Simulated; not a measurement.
## Nudged elastic band, with input and output: Al₁₆Si (part 1 of 3)

Al₁₆Si (slab, 17 atoms in the cell), computed with DFT PBE+D3(BJ), scalar-relativistic, plane waves, PAW, no spin polarisation.

The structure derives from an entry of the Crystallography Open Database. The input holds or restrains some coordinates. It belongs to a series of runs on one base structure; here: climbing-image band for a hop of Si. Figures and captions count atoms from 1; the log counts them from 0 in places.

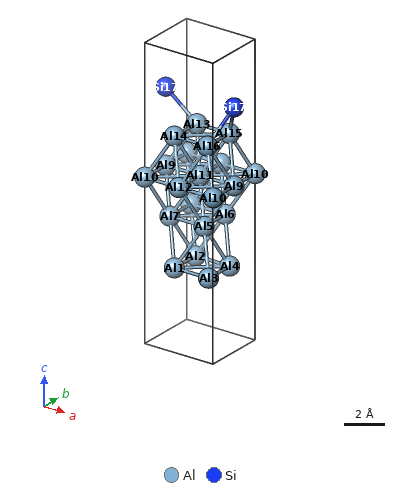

Figure 1. The input geometry (ball-and-stick view of the cell of the calculation, with the vacuum cut short, seen slightly off an axis; atoms are numbered from 1 in the order of the input). An atom can appear more than once, as a periodic image. Near neighbours in the periodic cell (some may lie outside the picture): Al has 9 Al at 2.80 to 2.82 Å; Al has 12 Al at 2.79 to 2.88 Å; Al has 9 Al at 2.68 to 2.95 Å and 1 Si at 2.45 Å; Si has 3 Al at 2.45 Å.

**Input file**
```yaml
crystal:
  lattice:
    - [5.6324246419, 0.0, 0.0]
    - [-2.816212321, 4.8778228248, 0.0]
    - [0.0, 0.0, 25.8982831937]
  atoms:
    - { symbol: Al, position: [0.3333333333, 0.1666666667, 0.3282070837] }
    - { symbol: Al, position: [0.3333333333, 0.6666666667, 0.3282070837] }
    - { symbol: Al, position: [0.8333333333, 0.1666666667, 0.3282070837] }
    - { symbol: Al, position: [0.8333333333, 0.6666666667, 0.3282070837] }
    - { symbol: Al, position: [0.6666666667, 0.3333333333, 0.4169939626] }
    - { symbol: Al, position: [0.6666666667, 0.8333333333, 0.4169939626] }
    - { symbol: Al, position: [0.1666666667, 0.3333333333, 0.4169939626] }
    - { symbol: Al, position: [0.1666666667, 0.8333333333, 0.4169939626] }
    - { symbol: Al, position: [0.0001401933, 0.5000708783, 0.5043782872] }
    - { symbol: Al, position: [0.0024424144, 0.0012236996, 0.5046139741] }
    - { symbol: Al, position: [0.4996028383, 0.4984588388, 0.5045342029] }
    - { symbol: Al, position: [0.499602569, 0.001149213, 0.5045347137] }
    - { symbol: Al, position: [0.3504103334, 0.6752083198, 0.5936823161] }
    - { symbol: Al, position: [0.3339816205, 0.1669935034, 0.5926965388] }
    - { symbol: Al, position: [0.8261376949, 0.6749112091, 0.5938527833] }
    - { symbol: Al, position: [0.826139715, 0.1512368881, 0.5938539977] }
    - { symbol: Si, position: [0.0020361239, 0.5010286642, 0.6618994621] }
basis:
  ecutwfc: 420
kpoints:
  mp_grid: { grid: [6, 6, 1] }
hamiltonian:
  xc: pbe
  dispersion: d3bj
scf:
  occupations: { method: gaussian, width: 0.1 }
output:
  forces: true
efield:
  axis: 3
  dipole_correction: true
  ramp_width: 0.04
neb:
  images: 5
  f_tol: 0.05
  max_iterations: 50
  order_check: false
  constraints: [{ sites: [0, 1, 2, 3, 4, 5, 6, 7] }]
  final_atoms:
    - { symbol: Al, position: [0.3333333333, 0.1666666667, 0.3282070837] }
    - { symbol: Al, position: [0.3333333333, 0.6666666667, 0.3282070837] }
    - { symbol: Al, position: [0.8333333333, 0.1666666667, 0.3282070837] }
    - { symbol: Al, position: [0.8333333333, 0.6666666667, 0.3282070837] }
    - { symbol: Al, position: [0.6666666667, 0.3333333334, 0.4169939626] }
    - { symbol: Al, position: [0.6666666667, 0.8333333334, 0.4169939626] }
    - { symbol: Al, position: [0.1666666667, 0.3333333334, 0.4169939626] }
    - { symbol: Al, position: [0.1666666667, 0.8333333334, 0.4169939626] }
    - { symbol: Al, position: [-0.0004930931, 0.4991188488, 0.5036156245] }
    - { symbol: Al, position: [-0.0004930931, 0.0003880581, 0.5036156245] }
    - { symbol: Al, position: [0.4999781829, 0.4999890915, 0.5033941675] }
    - { symbol: Al, position: [0.5008270151, 0.0004135075, 0.5036109507] }
    - { symbol: Al, position: [0.339529614, 0.6602813538, 0.5930965865] }
    - { symbol: Al, position: [0.339529614, 0.1792482602, 0.5930965865] }
    - { symbol: Al, position: [0.8208796108, 0.6604398054, 0.5931431933] }
    - { symbol: Al, position: [0.833162881, 0.1665814405, 0.5918247863] }
    - { symbol: Si, position: [0.167091444, 0.833545722, 0.661992814] }
```

Run as:
```bash
dft run input.yaml --threads 4 --pin off --max-ram 10240MiB --backend cpu --events-out ev --progress --plain --runs-dir out
```

**What the program printed**
```
Warning: neb: disabling space-group detection — the band's intermediate images generally break the endpoint symmetry, so no spatial operation reduces the k-mesh or symmetrises the density, except that a semilocal band can use its path's symmetry ahead of convergence; time reversal is kept, so that k and −k are solved as one point where they differ and the mesh holds both, and exact exchange and, on two spinor components, a DFT+U term hold to it where the run has them: on two components no moment then forms, and a state that bears one, which a typed moment (crystal.atoms[].spin; refused beside efield: under a hybrid functional) reaches, can lie lower, under hf by electronvolts; crystal.symmetry.detect: false (a key that needs symmetry detection or time reversal refuses this as the deck is read) with time_reversal: false beside it drops time reversal too
Engine: dft, aarch64-unknown-linux-gnu
Pseudopotentials: kind: paw
Pseudopotential: Al, paw, valence charge 3, recommended cutoff 420 eV (normal), Al.paw
Pseudopotential: Si, paw, valence charge 4, recommended cutoff 420 eV (normal), Si.paw
Functional definition: PBE
  parameter kappa = 0.804
  parameter beta = 0.06672455060314922
  exchange = pbe_x(kappa = kappa, mu = beta*pi^2/3)
  correlation = pbe_c(beta = beta)
parallel-image band execution: 2 concurrent image workers
NEB image 0
Crystal: 17 atoms, lattice volume = 711.529 Å³
Basis set: ecut = 420 eV, 13899 PW (Γ), exchange–correlation on 80×80×360 points (8 copies of the dense FFT grid, shifted against one another)
Bands: 43, of which v1, the nominal top of the filled ones, is band 26 counted from 1 (25 counted from 0)
Symmetry: 1 space group operations
k-points: 20 of 36 (time reversal used)
Non-local potential: Al, projectors of the file, l = 0: 2, l = 1: 2, l = 2: 1
Non-local potential: Si, projectors of the file, l = 0: 2, l = 1: 2, l = 2: 2
PAW form: soft (Blöchl's): semilocal exchange-correlation on the pseudo side does not see the compensation charge
PAW one-centre angular grid: Al, 110 points (default); XC on 64 Gauss nodes
PAW one-centre angular grid: Si, 110 points (default); XC on 64 Gauss nodes
Initial density: superposition of atomic densities (neutral atoms: chi_scale 0, normalization atom), corrected by the library's trained network
Initial wavefunctions: pseudopotential atomic-orbital guess
Functional: x = pbe(κ = 0.804, μ = 0.2195149727645171), c = pbe(β = 0.06672455060314922)
SCF iter   1: F=—  HF=-9236.771055 eV  |F-HF|=—  |Δ(HF+E_count)|=         —  Δρ=1.69e-3  dr2=1.38e-1  ethr=1.77e-3  p=-0.104 e·Å  D=-2.63e-2 V/Å  ΔV_dip=0.68 eV  dr2_dipole=6.67e-3  V_vac-E_F(+/−)=4.72/4.04 eV  ⟨swp⟩=11.4  Hψ=5545  notcnv=0  defer=3
efield: sawtooth ramp at fractional position 0.9751 (set: `efield.ramp_position`, or a place that a band, a saddle search or an elastic batch's reference lends), width 0.0400; the density the first Hamiltonian is built on has a dipole p = -0.104 e·Å; the dipole correction subtracts the counter field D = -2.63e-2 V/Å, which shifts the + side's vacuum level by +0.68 eV against the − side's; the planar-averaged density in the ramp window peaks in size at 9.5e-6 e/Å³
preconditioner: auto → LDOS  [metal: Δε(μ)=0.048 eV  Ē_g=6.489 eV  σ=0.100 eV  W_gap=0.25  n_scr=68 (ndim 8)  ℏωp=10.0 eV  f_vac=0.508  D(μ)=6.78/eV (n_scr^D=28)  β→1.0]
SCF iter   2: F=—  HF=-9236.767059 eV  |F-HF|=—  |Δ(HF+E_count)|=   4.00e-3  Δρ=7.11e-4  dr2=1.92e-2  ethr=2.65e-4  p=-0.104 e·Å  D=-2.64e-2 V/Å  ΔV_dip=0.68 eV  dr2_dipole=2.05e-3  V_vac-E_F(+/−)=4.71/4.02 eV  ⟨swp⟩=2.0  Hψ=1486  notcnv=0  defer=67
SCF iter   3: F=—  HF=-9236.765620 eV  |F-HF|=—  |Δ(HF+E_count)|=   1.44e-3  Δρ=3.43e-4  dr2=4.79e-3  ethr=3.69e-5  p=-0.107 e·Å  D=-2.72e-2 V/Å  ΔV_dip=0.70 eV  dr2_dipole=3.39e-7  V_vac-E_F(+/−)=4.71/4.01 eV  ⟨swp⟩=2.0  Hψ=1104  notcnv=0  defer=67
SCF iter   4: F=—  HF=-9236.764935 eV  |F-HF|=—  |Δ(HF+E_count)|=   6.85e-4  Δρ=1.09e-4  dr2=4.62e-4  ethr=9.20e-6  p=-0.109 e·Å  D=-2.77e-2 V/Å  ΔV_dip=0.72 eV  dr2_dipole=1.21e-5  V_vac-E_F(+/−)=4.71/3.99 eV  ⟨swp⟩=2.6  Hψ=1333  notcnv=0  defer=67
SCF iter   5: F=—  HF=-9236.764887 eV  |F-HF|=—  |Δ(HF+E_count)|=   4.79e-5  Δρ=2.87e-5  dr2=3.99e-5  ethr=8.89e-7  p=-0.110 e·Å  D=-2.80e-2 V/Å  ΔV_dip=0.73 eV  dr2_dipole=8.39e-9  V_vac-E_F(+/−)=4.71/3.99 eV  ⟨swp⟩=3.0  Hψ=1227  notcnv=0  defer=67
SCF iter   6: F=—  HF=-9236.765186 eV  |F-HF|=—  |Δ(HF+E_count)|=   2.99e-4  Δρ=8.61e-6  dr2=2.62e-6  ethr=7.66e-8  p=-0.111 e·Å  D=-2.81e-2 V/Å  ΔV_dip=0.73 eV  dr2_dipole=2.72e-8  V_vac-E_F(+/−)=4.71/3.98 eV  ⟨swp⟩=2.5  Hψ=1259  notcnv=0  defer=66
SCF iter   7: F=—  HF=-9236.765187 eV  |F-HF|=—  |Δ(HF+E_count)|=   5.72e-8  Δρ=2.32e-6  dr2=2.08e-7  ethr=5.04e-9  p=-0.111 e·Å  D=-2.82e-2 V/Å  ΔV_dip=0.73 eV  dr2_dipole=9.31e-10  V_vac-E_F(+/−)=4.71/3.98 eV  ⟨swp⟩=2.3  Hψ=1186  notcnv=0  defer=66
SCF iter   8: F=-9236.765187 eV  HF=-9236.765187 eV  |F-HF|=1.56e-8  |Δ(HF+E_count)|=   6.98e-8  Δρ=6.61e-7  dr2=8.02e-9  ethr=1.92e-10  p=-0.111 e·Å  D=-2.82e-2 V/Å  ΔV_dip=0.73 eV  dr2_dipole=2.60e-9  V_vac-E_F(+/−)=4.71/3.98 eV  ⟨swp⟩=5.1  Hψ=2978  notcnv=0
SCF 1 converged in 8 iterations: F = -9236.765187 eV  dr2 = 8.02e-9
  greatest PAW one-centre occupation: 0.708 electrons in one spin orbital (limit 2), on the Si atom at site 16 (counted from 0), in its partial waves of l = 0
NSCF: frozen V_eff on 20 k-points
NEB image 6
SCF iter   1: F=—  HF=-9236.773677 eV  |F-HF|=—  |Δ(HF+E_count)|=         —  Δρ=1.93e-3  dr2=5.51e-1  ethr=1.77e-3  p=-0.104 e·Å  D=-2.64e-2 V/Å  ΔV_dip=0.68 eV  dr2_dipole=2.42e-1  V_vac-E_F(+/−)=4.70/4.02 eV  ⟨swp⟩=12.5  Hψ=5652  notcnv=0  defer=6
efield: sawtooth ramp at fractional position 0.9751 (set: `efield.ramp_position`, or a place that a band, a saddle search or an elastic batch's reference lends), width 0.0400; the density the first Hamiltonian is built on has a dipole p = -0.104 e·Å; the dipole correction subtracts the counter field D = -2.64e-2 V/Å, which shifts the + side's vacuum level by +0.68 eV against the − side's; the planar-averaged density in the ramp window peaks in size at 9.2e-6 e/Å³
preconditioner: auto → LDOS  [metal: Δε(μ)=0.045 eV  Ē_g=6.502 eV  σ=0.100 eV  W_gap=0.25  n_scr=68 (ndim 8)  ℏωp=10.0 eV  f_vac=0.509  D(μ)=7.29/eV (n_scr^D=28)  β→1.0]
SCF iter   2: F=—  HF=-9236.752501 eV  |F-HF|=—  |Δ(HF+E_count)|=   2.12e-2  Δρ=7.29e-4  dr2=1.68e-2  ethr=1.06e-3  p=-0.111 e·Å  D=-2.81e-2 V/Å  ΔV_dip=0.73 eV  dr2_dipole=3.09e-3  V_vac-E_F(+/−)=4.71/3.98 eV  ⟨swp⟩=1.1  Hψ=1021  notcnv=0  defer=64
SCF iter   3: F=—  HF=-9236.752170 eV  |F-HF|=—  |Δ(HF+E_count)|=   3.31e-4  Δρ=4.22e-4  dr2=6.99e-3  ethr=3.24e-5  p=-0.118 e·Å  D=-3.00e-2 V/Å  ΔV_dip=0.78 eV  dr2_dipole=1.37e-3  V_vac-E_F(+/−)=4.71/3.93 eV  ⟨swp⟩=2.0  Hψ=1143  notcnv=0  defer=72
SCF iter   4: F=—  HF=-9236.751313 eV  |F-HF|=—  |Δ(HF+E_count)|=   8.57e-4  Δρ=1.04e-4  dr2=4.47e-4  ethr=1.35e-5  p=-0.120 e·Å  D=-3.05e-2 V/Å  ΔV_dip=0.79 eV  dr2_dipole=9.88e-5  V_vac-E_F(+/−)=4.71/3.92 eV  ⟨swp⟩=2.4  Hψ=1126  notcnv=0  defer=72
SCF iter   5: F=—  HF=-9236.751227 eV  |F-HF|=—  |Δ(HF+E_count)|=   8.61e-5  Δρ=3.39e-5  dr2=3.46e-5  ethr=8.59e-7  p=-0.123 e·Å  D=-3.12e-2 V/Å  ΔV_dip=0.81 eV  dr2_dipole=5.22e-6  V_vac-E_F(+/−)=4.71/3.90 eV  ⟨swp⟩=3.5  Hψ=1577  notcnv=0  defer=72
SCF iter   6: F=—  HF=-9236.751380 eV  |F-HF|=—  |Δ(HF+E_count)|=   1.53e-4  Δρ=1.02e-5  dr2=2.33e-6  ethr=6.66e-8  p=-0.124 e·Å  D=-3.15e-2 V/Å  ΔV_dip=0.82 eV  dr2_dipole=3.40e-7  V_vac-E_F(+/−)=4.71/3.90 eV  ⟨swp⟩=2.3  Hψ=1131  notcnv=0  defer=72
SCF iter   7: F=—  HF=-9236.751380 eV  |F-HF|=—  |Δ(HF+E_count)|=   3.84e-7  Δρ=3.99e-6  dr2=4.92e-7  ethr=4.48e-9  p=-0.124 e·Å  D=-3.16e-2 V/Å  ΔV_dip=0.82 eV  dr2_dipole=2.34e-8  V_vac-E_F(+/−)=4.71/3.89 eV  ⟨swp⟩=2.0  Hψ=1163  notcnv=0  defer=72
SCF iter   8: F=-9236.751380 eV  HF=-9236.751380 eV  |F-HF|=2.23e-8  |Δ(HF+E_count)|=   1.10e-7  Δρ=1.10e-6  dr2=2.65e-8  ethr=1.92e-10  p=-0.124 e·Å  D=-3.16e-2 V/Å  ΔV_dip=0.82 eV  dr2_dipole=2.89e-10  V_vac-E_F(+/−)=4.71/3.89 eV  ⟨swp⟩=3.6  Hψ=3481  notcnv=0
SCF 2 converged in 8 iterations: F = -9236.751380 eV  dr2 = 2.65e-8
[... from here on the iterations of each SCF are left out, up to the last one ...]
NSCF: frozen V_eff on 20 k-points
NEB end point (image 0): max|allowed force component| = 5.348e-3 eV/Å (the criterion of neb.relax_end_points is 1.000e-2)
NEB end point (image 6): max|allowed force component| = 5.936e-3 eV/Å (the criterion of neb.relax_end_points is 1.000e-2)
NEB image 1
efield: sawtooth ramp at fractional position 0.9751 (set: `efield.ramp_position`, or a place that a band, a saddle search or an elastic batch's reference lends), width 0.0400; the density the first Hamiltonian is built on has a dipole p = -0.104 e·Å; the dipole correction subtracts the counter field D = -2.64e-2 V/Å, which shifts the + side's vacuum level by +0.68 eV against the − side's; the planar-averaged density in the ramp window peaks in size at 9.4e-6 e/Å³
preconditioner: auto → LDOS  [metal: Δε(μ)=0.027 eV  Ē_g=6.488 eV  σ=0.100 eV  W_gap=0.15  n_scr=68 (ndim 8)  ℏωp=10.0 eV  f_vac=0.508  D(μ)=7.27/eV (n_scr^D=28)  β→1.0]
SCF 3 converged in 8 iterations: F = -9236.665584 eV  dr2 = 7.01e-9
NEB image 2
efield: sawtooth ramp at fractional position 0.9751 (set: `efield.ramp_position`, or a place that a band, a saddle search or an elastic batch's reference lends), width 0.0400; the density the first Hamiltonian is built on has a dipole p = -0.106 e·Å; the dipole correction subtracts the counter field D = -2.69e-2 V/Å, which shifts the + side's vacuum level by +0.70 eV against the − side's; the planar-averaged density in the ramp window peaks in size at 9.3e-6 e/Å³
preconditioner: auto → LDOS  [metal: Δε(μ)=0.023 eV  Ē_g=6.486 eV  σ=0.100 eV  W_gap=0.13  n_scr=68 (ndim 8)  ℏωp=10.0 eV  f_vac=0.509  D(μ)=8.43/eV (n_scr^D=42)  β→1.0]
SCF 4 converged in 8 iterations: F = -9236.498488 eV  dr2 = 1.10e-8
NEB image 3
efield: sawtooth ramp at fractional position 0.9751 (set: `efield.ramp_position`, or a place that a band, a saddle search or an elastic batch's reference lends), width 0.0400; the density the first Hamiltonian is built on has a dipole p = -0.106 e·Å; the dipole correction subtracts the counter field D = -2.70e-2 V/Å, which shifts the + side's vacuum level by +0.70 eV against the − side's; the planar-averaged density in the ramp window peaks in size at 9.3e-6 e/Å³
preconditioner: auto → LDOS  [metal: Δε(μ)=0.019 eV  Ē_g=6.493 eV  σ=0.100 eV  W_gap=0.11  n_scr=68 (ndim 8)  ℏωp=10.0 eV  f_vac=0.509  D(μ)=9.31/eV (n_scr^D=54)  β→1.0]
SCF 5 converged in 8 iterations: F = -9236.419581 eV  dr2 = 1.26e-8
```

Run time: the PBE+D3(BJ) path search behind this (17 atoms in its input) took 6.4 min (wall time) on 4 threads of Arm Neoverse V2, with a peak memory of 2.7 GiB. The host was shared with other jobs. The program was a development build.
